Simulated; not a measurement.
# Atoms in SiBr₄

SiBr₄ (space group P2₁/c, No. 14), a = 10.448 Å, b = 6.844 Å, c = 10.571 Å and β = 102.9°. Cell and atoms were relaxed with r²SCAN.

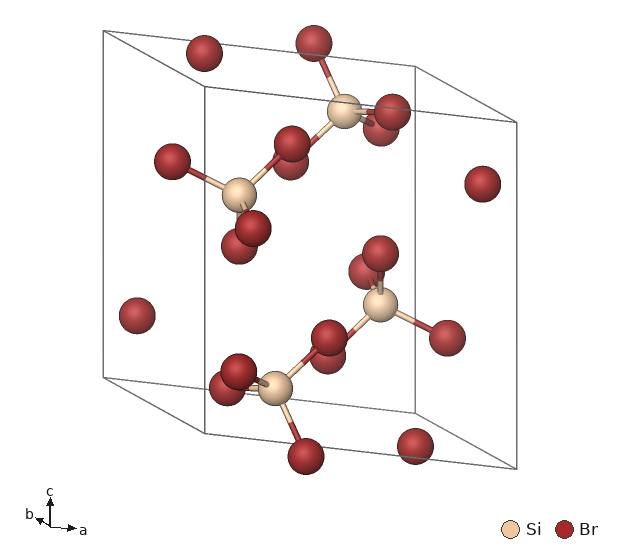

Thin lines mark the conventional cell. Atoms beyond the cell are drawn where they complete the neighbours of those inside.

Around each Si lie four Br, at the corners of a regular tetrahedron, 2.20 Å away. No two SiBr₄ tetrahedra have an atom in common. Each Br is bound to one Si. The bonds drawn end within small groups of atoms, which aren't bound to one another.

The conventional cell holds 4 formula units in 737.0 Å³, which makes a density of 3.13 g/cm³. Whether SiBr₄ takes this structure at room conditions isn't tested here.

Run time: 13 min on 1 thread of Arm Neoverse V1, shared host (cell relaxation, r2SCAN, SiBr4, 20 atoms, k-mesh 3×4×3, cutoff 500 eV).
